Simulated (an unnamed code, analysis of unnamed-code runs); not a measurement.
# V_O in Na2WO4 (Fd-3m), charge +1

Aim: the structure, spin and electronic states of V_O in Na2WO4 (Fd-3m) with charge +1. The model is a cell of 56 host atoms with 1 O taken out.

Program: the unnamed code. Level of theory: plane-wave PAW DFT, PBEsol; relaxation and single points of a defect supercell at fixed charge in a uniform background. Results are calculated unless marked as measured.

**1. Starting point**

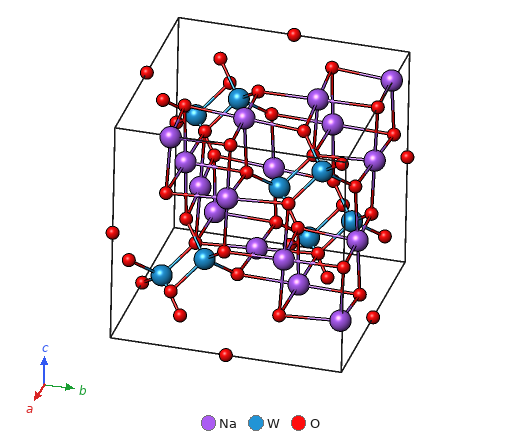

The starting structure, seen slightly off an axis (sodium purple, tungsten blue, oxygen red). Bonds to atoms that aren't drawn are left out. Some periodic images of atoms are drawn too.

The cell holds 55 atoms: 16 Na, 8 W and 31 O. Cell: a = 9.109 Å, b = 9.109 Å, c = 9.109 Å, α = 90.0°, β = 90.0°, γ = 90.0°. It derives from Na2WO4 (space group Fd-3m). Nearest the centre at fractional (0.387, 0.387, 0.387): W24 at 1.79 Å, Na1 at 2.39 Å, Na9 at 2.39 Å, Na5 at 2.39 Å, O42 at 2.92 Å, O52 at 2.92 Å, O47 at 2.92 Å, O25 at 3.23 Å. The cell carries charge +1.

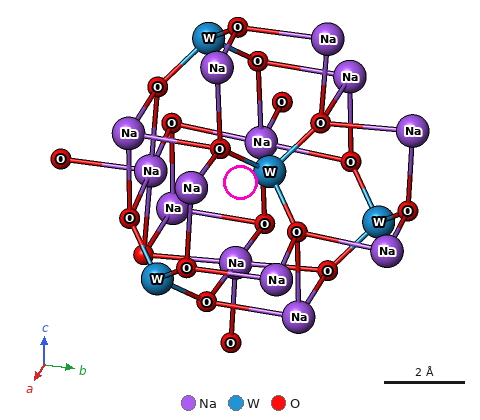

The atoms within 5 Å of the centre. A ring marks the centre wherever it is empty.

The host's dielectric constants go in as inputs: 2.87 for the electrons alone, 6.09 with the ions, from a response run on this crystal (DFPT, PBEsol) at that run's own cell.

The cell's shortest repeat is 9.1 Å.

The total moment is held at 1 μB.

**2. Relaxation, PBEsol**

Each atom starts 0.05 Å or so off its site in a random direction: a symmetric start keeps its symmetry, and would miss off-centre moves and Jahn–Teller distortions. Forces are taken at the zone centre alone. The cell holds 1 electron fewer than the neutral one, with a uniform background that keeps it neutral on the whole. The electron count is odd, so at least one spin is unpaired; this run locks the moment at 1 μB.

Contents of qp1_M1.relax_smeared/input.yaml:

```yaml
crystal:
  lattice:
    - [9.1091061, 0.0, 0.0]
    - [0.0, 9.1091061, 0.0]
    - [0.0, 0.0, 9.1091061]
  atoms:
    - { symbol: Na, position: [0.125, 0.375, 0.375] }
    - { symbol: Na, position: [0.125, 0.875, 0.875] }
    - { symbol: Na, position: [0.625, 0.375, 0.875] }
    - { symbol: Na, position: [0.625, 0.875, 0.375] }
    - { symbol: Na, position: [0.375, 0.125, 0.375] }
    - { symbol: Na, position: [0.375, 0.625, 0.875] }
    - { symbol: Na, position: [0.875, 0.125, 0.875] }
    - { symbol: Na, position: [0.875, 0.625, 0.375] }
    - { symbol: Na, position: [0.375, 0.375, 0.125] }
    - { symbol: Na, position: [0.375, 0.875, 0.625] }
    - { symbol: Na, position: [0.875, 0.375, 0.625] }
    - { symbol: Na, position: [0.875, 0.875, 0.125] }
    - { symbol: Na, position: [0.125, 0.125, 0.125] }
    - { symbol: Na, position: [0.125, 0.625, 0.625] }
    - { symbol: Na, position: [0.625, 0.125, 0.625] }
    - { symbol: Na, position: [0.625, 0.625, 0.125] }
    - { symbol: W, position: [0.25, 0.25, 0.75] }
    - { symbol: W, position: [0.25, 0.75, 0.25] }
    - { symbol: W, position: [0.75, 0.25, 0.25] }
    - { symbol: W, position: [0.75, 0.75, 0.75] }
    - { symbol: W, position: [0.0, 0.0, 0.5] }
    - { symbol: W, position: [0.0, 0.5, 0.0] }
    - { symbol: W, position: [0.5, 0.0, 0.0] }
    - { symbol: W, position: [0.5, 0.5, 0.5] }
    - { symbol: O, position: [0.36328797, 0.13671203, 0.63671203] }
    - { symbol: O, position: [0.36328797, 0.63671203, 0.13671203] }
    - { symbol: O, position: [0.86328797, 0.13671203, 0.13671203] }
    - { symbol: O, position: [0.86328797, 0.63671203, 0.63671203] }
    - { symbol: O, position: [0.13671203, 0.36328797, 0.63671203] }
    - { symbol: O, position: [0.13671203, 0.86328797, 0.13671203] }
    - { symbol: O, position: [0.63671203, 0.36328797, 0.13671203] }
    - { symbol: O, position: [0.63671203, 0.86328797, 0.63671203] }
    - { symbol: O, position: [0.13671203, 0.13671203, 0.86328797] }
    - { symbol: O, position: [0.13671203, 0.63671203, 0.36328797] }
    - { symbol: O, position: [0.63671203, 0.13671203, 0.36328797] }
    - { symbol: O, position: [0.63671203, 0.63671203, 0.86328797] }
    - { symbol: O, position: [0.36328797, 0.36328797, 0.86328797] }
    - { symbol: O, position: [0.36328797, 0.86328797, 0.36328797] }
    - { symbol: O, position: [0.86328797, 0.36328797, 0.36328797] }
    - { symbol: O, position: [0.86328797, 0.86328797, 0.86328797] }
    - { symbol: O, position: [0.38671203, 0.11328797, 0.11328797] }
    - { symbol: O, position: [0.38671203, 0.61328797, 0.61328797] }
    - { symbol: O, position: [0.88671203, 0.11328797, 0.61328797] }
    - { symbol: O, position: [0.88671203, 0.61328797, 0.11328797] }
    - { symbol: O, position: [0.11328797, 0.38671203, 0.11328797] }
    - { symbol: O, position: [0.11328797, 0.88671203, 0.61328797] }
    - { symbol: O, position: [0.61328797, 0.38671203, 0.61328797] }
    - { symbol: O, position: [0.61328797, 0.88671203, 0.11328797] }
    - { symbol: O, position: [0.11328797, 0.11328797, 0.38671203] }
    - { symbol: O, position: [0.11328797, 0.61328797, 0.88671203] }
    - { symbol: O, position: [0.61328797, 0.11328797, 0.88671203] }
    - { symbol: O, position: [0.61328797, 0.61328797, 0.38671203] }
    - { symbol: O, position: [0.38671203, 0.38671203, 0.38671203] }
    - { symbol: O, position: [0.38671203, 0.88671203, 0.88671203] }
    - { symbol: O, position: [0.88671203, 0.38671203, 0.88671203] }
    - { symbol: O, position: [0.88671203, 0.88671203, 0.38671203] }
  supercell: [1, 1, 1]
  defects: [{ vacancy: 52 }]
total_charge: 1
basis:
  ecutwfc: 420
  xc_grid: 2
hamiltonian:
  xc: pbesol
kpoints:
  mp_grid: { grid: [1, 1, 1] }
magnetization:
  spin_polarized: true
  initial_magnetization: 1
  spin_locking: { lock_magnetization: hard }
scf:
  occupations: { method: fermi_dirac, width: 0.01 }
  max_iter: 80
output:
  forces: true
  charged_corrections: { epsilon: 2.87, static_epsilon: 6.09 }
relax:
  f_tol: 0.01
  max_steps: 80
  random_displacement: { amplitude: 0.05, seed: 7 }
checkpoint:
  write: "../qp1_M1.relax_smeared.run"
  compress: false
  write_wavefunctions: true
  write_every: 100000
```

On the command line:

```sh
$ dft run input.yaml --threads 4 --pin off --max-ram 7536MiB --backend cpu --events-out ev --progress --plain --runs-dir out
```

Numbers of over 12 decimals in the logs are rounded to 6 here.

Output:

```text
[... repeated set-up lines and file paths are left out, and long positions are rounded to six places ...]
Engine: dft, aarch64-unknown-linux-gnu
Pseudopotentials: kind: paw
Pseudopotential: Na, paw, valence charge 9, recommended cutoff 420 eV (normal), Na.paw
Pseudopotential: W, paw, valence charge 14, recommended cutoff 420 eV (normal), W.paw
Pseudopotential: O, paw, valence charge 6, recommended cutoff 420 eV (normal), O.paw
Functional definition: PBEsol
  exchange = pbesol_x
  correlation = pbesol_c
Crystal: 55 atoms, lattice volume = 755.835 Å³
Basis set: ecut = 420 eV, 14771 PW (Γ), exchange–correlation on 128×128×128 points (8 copies of the dense FFT grid, shifted against one another)
Bands: 276, of which v1, the nominal top of the filled ones, is band 221 counted from 1 (220 counted from 0)
Symmetry: 1 space group operations
k-points: 1
Non-local potential: Na, projectors of the file, l = 0: 3, l = 1: 2, l = 2: 1
Non-local potential: W, projectors of the file, l = 0: 3, l = 1: 2, l = 2: 2, l = 3: 1
Non-local potential: O, projectors of the file, l = 0: 2, l = 1: 2, l = 2: 1
PAW form: soft (Blöchl's): semilocal exchange-correlation on the pseudo side does not see the compensation charge
PAW frozen core: Na, regenerated for the run's functional, and the local potential with it (the file was generated under x = pbe(κ = 0.804, μ = 0.219515), c = pbe(β = 0.066725))
PAW frozen core: W, regenerated for the run's functional, and the local potential with it (the file was generated under x = pbe(κ = 0.804, μ = 0.219515), c = pbe(β = 0.066725))
PAW frozen core: O, regenerated for the run's functional, and the local potential with it (the file was generated under x = pbe(κ = 0.804, μ = 0.219515), c = pbe(β = 0.066725))
PAW one-centre angular grid: Na, 110 points (default); XC on 64 Gauss nodes
PAW one-centre angular grid: W, 590 points (default); XC on 64 Gauss nodes
PAW one-centre angular grid: O, 110 points (default); XC on 64 Gauss nodes
Initial density: superposition of atomic densities (chi_scale 0.1, normalization cell, long waves kept (reshape's long-wave potential 0.29 eV rms))
Starting moments: Σ|m| = 1 μB on 55 of 55 sites
Initial wavefunctions: pseudopotential atomic-orbital guess
Functional: x = pbesol(κ = 0.804, μ = 0.123457), c = pbesol(β = 0.046)
SCF iter   1: F=—  HF=-123062.420809 eV  |F-HF|=—  |Δ(HF+E_count)|=         —  Δρ=4.59e-2 (↑4.57e-2 ↓4.59e-2)  dr2=9.83e1  dr2_m=4.14e-2  M=1.000 μB ∫|m|=1.015 μB  β_m=0.30  ethr=3.10e-3  ⟨swp⟩=6.0  Hψ=1918  notcnv=0
preconditioner: auto → Resta (q_TF=auto, 2.494 Å⁻¹)  ε∞=4.4  [insulator: Δε(μ)=0.191 eV  Ē_g=11.642 eV  σ=0.010 eV  W_gap=1.00  n_scr=202 (ndim 8)  ℏωp=21.3 eV  f_vac=0.000  D(μ)=0.02/eV (n_scr^D=0)  ε∞_Penn≈4.4]
spin=Collinear: Resta preconditioning applied to the charge; magnetization (m = ρ↑ − ρ↓) channel mixes plain (no charge-response kernel on spin).
SCF iter   2: F=—  HF=-123073.735479 eV  |F-HF|=—  |Δ(HF+E_count)|=    1.13e1  Δρ=3.06e-2 (↑3.02e-2 ↓3.06e-2)  dr2=4.70e1  dr2_m=4.04e-2  M=1.000 μB ∫|m|=1.027 μB  β_m=0.59  ethr=3.10e-3  ⟨swp⟩=3.0  Hψ=992  notcnv=0  defer=102
SCF iter   3: F=—  HF=-123095.125457 eV  |F-HF|=—  |Δ(HF+E_count)|=    2.14e1  Δρ=8.32e-3 (↑8.32e-3 ↓8.13e-3)  dr2=3.66e0  dr2_m=1.54e-2  M=1.000 μB ∫|m|=1.039 μB  β_m=0.73  ethr=3.10e-3  ⟨swp⟩=4.0  Hψ=997  notcnv=0  defer=102
SCF iter   4: F=—  HF=-123094.105394 eV  |F-HF|=—  |Δ(HF+E_count)|=    1.02e0  Δρ=2.88e-3 (↑2.88e-3 ↓2.67e-3)  dr2=3.30e-1  dr2_m=1.62e-3  M=1.000 μB ∫|m|=1.044 μB  β_m=0.79  ethr=8.30e-4  ⟨swp⟩=3.5  Hψ=810  notcnv=0  defer=102
SCF iter   5: F=—  HF=-123094.318375 eV  |F-HF|=—  |Δ(HF+E_count)|=   2.13e-1  Δρ=1.37e-3 (↑1.37e-3 ↓1.30e-3)  dr2=6.13e-2  dr2_m=4.82e-4  M=1.000 μB ∫|m|=1.052 μB  β_m=0.89  ethr=7.49e-5  ⟨swp⟩=3.0  Hψ=961  notcnv=0  defer=102
SCF iter   6: F=—  HF=-123094.316080 eV  |F-HF|=—  |Δ(HF+E_count)|=         —  Δρ=6.97e-4 (↑5.70e-4 ↓6.97e-4)  dr2=1.09e-2  dr2_m=1.66e-4  M=1.000 μB ∫|m|=1.073 μB  β_m=0.89  ethr=1.39e-5  ⟨swp⟩=3.0  Hψ=890  notcnv=0  defer=102
SCF iter   7: F=—  HF=-123094.325509 eV  |F-HF|=—  |Δ(HF+E_count)|=   9.43e-3  Δρ=2.45e-4 (↑2.45e-4 ↓2.14e-4)  dr2=1.16e-3  dr2_m=2.51e-5  M=1.000 μB ∫|m|=1.076 μB  β_m=0.83  ethr=2.47e-6  ⟨swp⟩=3.5  Hψ=888  notcnv=0  defer=102
SCF iter   8: F=—  HF=-123094.325769 eV  |F-HF|=—  |Δ(HF+E_count)|=   2.61e-4  Δρ=6.51e-5 (↑6.07e-5 ↓6.51e-5)  dr2=1.42e-4  dr2_m=5.57e-6  M=1.000 μB ∫|m|=1.077 μB  β_m=0.91  ethr=2.62e-7  ⟨swp⟩=2.0  Hψ=809  notcnv=0  defer=102
SCF iter   9: F=—  HF=-123094.325829 eV  |F-HF|=—  |Δ(HF+E_count)|=   5.98e-5  Δρ=2.69e-5 (↑2.50e-5 ↓2.69e-5)  dr2=2.46e-5  dr2_m=1.94e-7  M=1.000 μB ∫|m|=1.077 μB  β_m=0.89  ethr=3.23e-8  ⟨swp⟩=2.0  Hψ=928  notcnv=0  defer=102
SCF iter  10: F=—  HF=-123094.325833 eV  |F-HF|=—  |Δ(HF+E_count)|=   3.54e-6  Δρ=9.18e-6 (↑9.11e-6 ↓9.18e-6)  dr2=4.29e-6  dr2_m=7.49e-9  M=1.000 μB ∫|m|=1.077 μB  β_m=0.95  ethr=5.58e-9  ⟨swp⟩=2.0  Hψ=897  notcnv=0  defer=102
SCF iter  11: F=—  HF=-123094.325834 eV  |F-HF|=—  |Δ(HF+E_count)|=   6.84e-7  Δρ=4.43e-6 (↑4.43e-6 ↓4.10e-6)  dr2=7.78e-7  dr2_m=1.19e-9  M=1.000 μB ∫|m|=1.077 μB  β_m=0.95  ethr=9.72e-10  ⟨swp⟩=2.0  Hψ=897  notcnv=0  defer=102
SCF iter  12: F=-123094.325834 eV  HF=-123094.325834 eV  |F-HF|=8.76e-9  |Δ(HF+E_count)|=   2.00e-7  Δρ=1.18e-6 (↑1.15e-6 ↓1.18e-6)  dr2=5.29e-8  dr2_m=3.57e-10  M=1.000 μB ∫|m|=1.077 μB  ethr=1.76e-10  ⟨swp⟩=1.0  Hψ=1499  notcnv=0
SCF 1 converged in 12 iterations: F = -123094.325834 eV  dr2 = 5.29e-8
  greatest PAW one-centre occupation: 1.000 electrons in one spin orbital (limit 2), on the W atom at site 23 (counted from 0), in its partial waves of l = 0
relax step   1: F+E_penalty+E_count = -123094.32583374 eV  Δ(F+E_penalty+E_count) = +0.000e0 eV  max|allowed force component| = 4.320e0 eV/Å  Δτ_max = 0.0000 Å  (12 SCF iters, dr2 threshold 2.50e-6 eV, accepted)
[... the SCF cycles and remarks between the steps are left out from here to the last step ...]
relax step   2: F+E_penalty+E_count = -123095.98222457 eV  Δ(F+E_penalty+E_count) = -1.656e0 eV  max|allowed force component| = 5.282e-1 eV/Å  Δτ_max = 0.1947 Å  (8 SCF iters, dr2 threshold 1.00e-4 eV, accepted)
relax step   3: F+E_penalty+E_count = -123096.14120062 eV  Δ(F+E_penalty+E_count) = -1.590e-1 eV  max|allowed force component| = 2.101e-1 eV/Å  Δτ_max = 0.0953 Å  (7 SCF iters, dr2 threshold 1.74e-5 eV, accepted)
relax step   4: F+E_penalty+E_count = -123096.17929598 eV  Δ(F+E_penalty+E_count) = -3.810e-2 eV  max|allowed force component| = 7.653e-2 eV/Å  Δτ_max = 0.0476 Å  (7 SCF iters, dr2 threshold 2.76e-6 eV, accepted)
relax step   5: F+E_penalty+E_count = -123096.18440314 eV  Δ(F+E_penalty+E_count) = -5.107e-3 eV  max|allowed force component| = 5.617e-3 eV/Å  Δτ_max = 0.0242 Å  (7 SCF iters, dr2 threshold 7.77e-7 eV, accepted)
iter 1 solved again at ethr=7.72e-12 eV; its pass at ethr=3.10e-3 eV (dr2=3.40e-8 eV) is discarded
SCF iter   1: F=—  HF=-123096.184403 eV  |F-HF|=—  |Δ(HF+E_count)|=         —  Δρ=1.06e-6 (↑1.05e-6 ↓1.06e-6)  dr2=3.37e-8  dr2_m=5.16e-11  M=1.000 μB ∫|m|=1.121 μB  β_m=0.65  ethr=7.72e-12  ⟨swp⟩=1.0  Hψ=1502  notcnv=0  defer=98
SCF iter   2: F=-123096.184403 eV  HF=-123096.184403 eV  |F-HF|=1.31e-10  |Δ(HF+E_count)|=   1.01e-8  Δρ=5.55e-7 (↑5.55e-7 ↓5.12e-7)  dr2=1.20e-8  dr2_m=1.36e-11  M=1.000 μB ∫|m|=1.121 μB  ethr=7.64e-12  ⟨swp⟩=1.0  Hψ=1361  notcnv=0
SCF 6 converged in 2 iterations: F = -123096.184403 eV  dr2 = 1.20e-8
relax step   6: F+E_penalty+E_count = -123096.18440316 eV  Δ(F+E_penalty+E_count) = -2.593e-8 eV  max|allowed force component| = 5.620e-3 eV/Å  Δτ_max = 0.0000 Å  (2 SCF iters, accepted)
NSCF: frozen V_eff on 1 k-points
the band table was solved once a step of the walk had ended and its energy, with any forces and stress, was formed, with the checks that follow a solve (2055 applications of the Hamiltonian). They found nothing against the state; [...]
SCF converged after 2 iterations
Magnetization: 1.0000 μB (221.0000 up, 220.0000 down)
Absolute magnetization: 1.1224 μB (∫|ρ↑−ρ↓|, with the PAW one-centre terms)
Spin contamination: 0.0044 ħ² per cell (⟨S²⟩ above its minimum at these occupations)
Per-site moments (μB) at R_I (Å): [(0.000491938, 0.942024), (-1.3264351061147028e-5, 0.978125), (8.643900666998377e-5, 0.973158), [... 52 left out ...]
Free energy (F): -123096.184403 eV
Harris-Foulkes:  -123096.184403 eV  (|F-HF|=1.31e-10)
Internal energy: -123096.184403 eV  (E = F + TS)
E sigma→0 (E₀):  -123096.184403 eV
Fermi energy:    6.019576 (↑ 6.687065, ↓ 5.522583) eV
--- Per-component energies (eV) ---
  E_band       = -5829.223166
  E_kinetic    = 10907.515965
  E_local      = -40471.117505  (includes V_loc(G=0)·N_el)
  E_nonlocal   = 3372.510142
  E_hartree    = 14330.084835
  E_xc         = -4968.619628
  E_vxc        = -5564.756288  (∫ρ·V_xc dr)
  E_paw        = -76258.008092  (= ΣΔE_a)
  E_vpaw       = -2733.620680  (= ΣTr[D̂ρ^β])
  E_aug_tail   = 0.076277  (compensation charges beyond the density's cutoff)
  E_ewald      = -30012.369760
  E_core_change = 3.743363  (= ΣΔE_core)
  E_smearing   = -0.000000  (= −TS)
  E_closure    = -0.000000  (closes the sum)
  E_deformation_potential = 14.106564  (in the stress; not in F)
  Σ components = -123096.184403   (vs F -123096.184403, Δ=0.00e0)
--- Forces (eV/Å), atoms counted from 1 ---
  atom   1  Na    -0.00090386     0.00065254    -0.00007803
  atom   2  Na    -0.00047138    -0.00199421    -0.00081368
  [... 2 atoms left out ...]
  atom   5  Na     0.00062171    -0.00062670     0.00097422
  [... 3 atoms left out ...]
  atom   9  Na    -0.00014249     0.00023984    -0.00037702
  [... 14 atoms left out ...]
  atom  24  W      0.00209565     0.00286754     0.00031197
  atom  25  O     -0.00183652     0.00068580    -0.00095084
  atom  26  O     -0.00190829    -0.00191127     0.00019683
  [... 4 atoms left out ...]
  atom  31  O     -0.00088589    -0.00038160     0.00171025
  [... 10 atoms left out ...]
  atom  42  O      0.00206180     0.00283123     0.00339325
  [... 4 atoms left out ...]
  atom  47  O      0.00293858     0.00275974     0.00372331
  [... 4 atoms left out ...]
  atom  52  O      0.00335636     0.00351409     0.00208701
  [... 3 atoms left out ...]
  max |Σ_I F_I| component: 9.83e-5 eV/Å
--- Charged-cell corrections in eV (Makov–Payne, q = +1.000 e, ε = 6.090) ---
  F (periodic)     = -123096.184403  (uncorrected; the corrections below are reported, never added to it)
  E_corr1          = +0.368242  (monopole, q²α_M/2εL)
  F Makov-Payne    = -123095.816161  (F + E_corr1; no measured alignment; for a localised charge, not one spread in a band: unchecked)
  no potential alignment in this run, which stands beside a crystal: run the host's input off dft write-host-input, and read the two finished runs by dft place-levels (neither reads a slab, a wire or a sheet, whose cell leaves a vacuum)
--- Band table (eV) ---
  k-point 0 ↑: bands = ["-69.1630", "-68.5380", "-68.5378", "-68.5377", [... 268 left out ...] "14.1916", "14.3019", "14.3618", "14.3620"]
  k-point 0 ↓: bands = ["-68.9381", "-68.5381", "-68.5380", "-68.5379", [... 268 left out ...] "14.2100", "14.3244", "14.3753", "14.3755"]
--- Relaxed structure (6 steps of the walk, 6 accepted, 0 SCFs on fresh bases) ---
  F+E_penalty+E_count = -123096.18440316 eV   max|allowed force component| = 5.620e-3 eV/Å
  atoms:
    - { symbol: Na, position: [0.102276, 0.368362, 0.368841] }
    - { symbol: Na, position: [0.125259, 0.873939, 0.874325] }
    [... 2 atoms left out ...]
    - { symbol: Na, position: [0.369446, 0.101167, 0.368730] }
    [... 3 atoms left out ...]
    - { symbol: Na, position: [0.369553, 0.368377, 0.101562] }
    [... 14 atoms left out ...]
    - { symbol: W, position: [0.515666, 0.514481, 0.515031] }
    - { symbol: O, position: [0.367331, 0.141106, 0.624509] }
    - { symbol: O, position: [0.367411, 0.624145, 0.141615] }
    [... 4 atoms left out ...]
    - { symbol: O, position: [0.625263, 0.366179, 0.141424] }
    [... 10 atoms left out ...]
    - { symbol: O, position: [0.390951, 0.618340, 0.618859] }
    [... 4 atoms left out ...]
    - { symbol: O, position: [0.619526, 0.389726, 0.618816] }
    [... 4 atoms left out ...]
    - { symbol: O, position: [0.619464, 0.618285, 0.390248] }
    [... 3 atoms left out ...]
```

It took 1.7 min on 4 threads of Arm Neoverse N1, shared host; peak memory 1.5 GiB.

Step by step:

```tsv
step	energy less that of the first step (eV)	largest force component (eV/Å)
1	0.0000	4.3200
2	-1.6564	0.5282
3	-1.8154	0.2101
4	-1.8535	0.0765
5	-1.8586	0.0056
6	-1.8586	0.0056
```

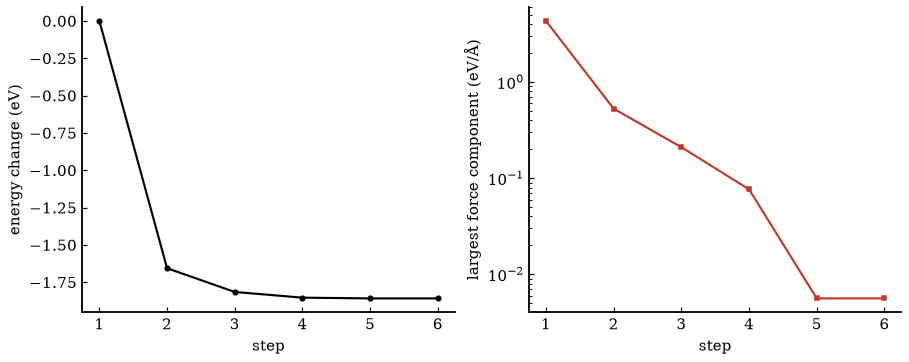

Energy and largest force along the relaxation.

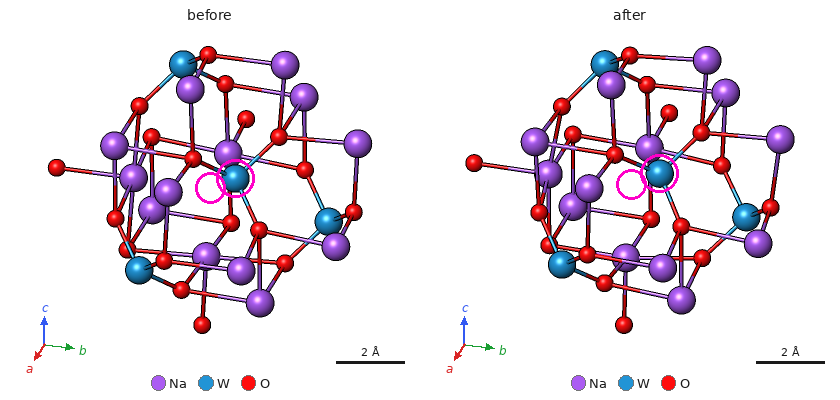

Before and after: the atoms that start within 5 Å of the centre. W24, which moves most, is ringed if it is among them. A ring with no atom in it marks the empty centre.

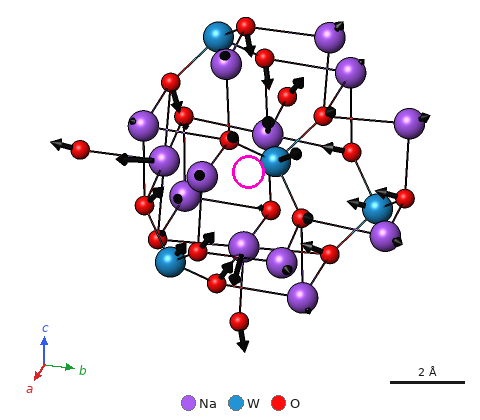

Displacements in the relaxation from the typed sites near the centre, exaggerated, the mean shift taken out; the longest in the cell stands for 0.24 Å. A ring marks the centre wherever it is empty.

The atoms that moved most (Å, from the sites as typed, ahead of the random displacement, the mean shift of all atoms taken out):

```tsv
atom	dx	dy	dz	length
W24	0.138	0.138	0.139	0.240
Na5	-0.055	-0.211	-0.055	0.225
Na9	-0.054	-0.054	-0.212	0.225
Na1	-0.211	-0.055	-0.054	0.225
O34	0.047	-0.109	0.033	0.123
O25	0.032	0.046	-0.109	0.123
O35	-0.109	0.046	0.032	0.123
O26	0.033	-0.109	0.047	0.123
```

The largest force component ends at 0.0056 eV/Å, within the tolerance of 0.01 eV/Å. The energy fell by 1.86 eV, counted from the randomly displaced start.

The atoms nearest to the centre after the run:

```tsv
atom	distance (Å)
W24	2.025
Na1	2.601
Na9	2.608
Na5	2.611
O42	2.987
O52	2.991
O47	2.995
O34	3.109
O29	3.113
O26	3.113
O25	3.119
O31	3.122
O35	3.124
```

(Continued in part 2 of 2.)

[Logs are printed without paths, hosts, clocks, repeated set-up lines and the standing remarks that a program may print on its own settings, such as how far it seeks lower states.]

[Hosts, paths, dates, database ids (printed as entryN), source tags and the programs' standing remarks are cut or masked in the printed files.]

[A defect's name tells the site on which it was built; relaxed atoms can leave that site.]

[For some hosts the program warned that the k-mesh of the response run may be too coarse for force constants and the static dielectric constant; such warnings are not shown here.]
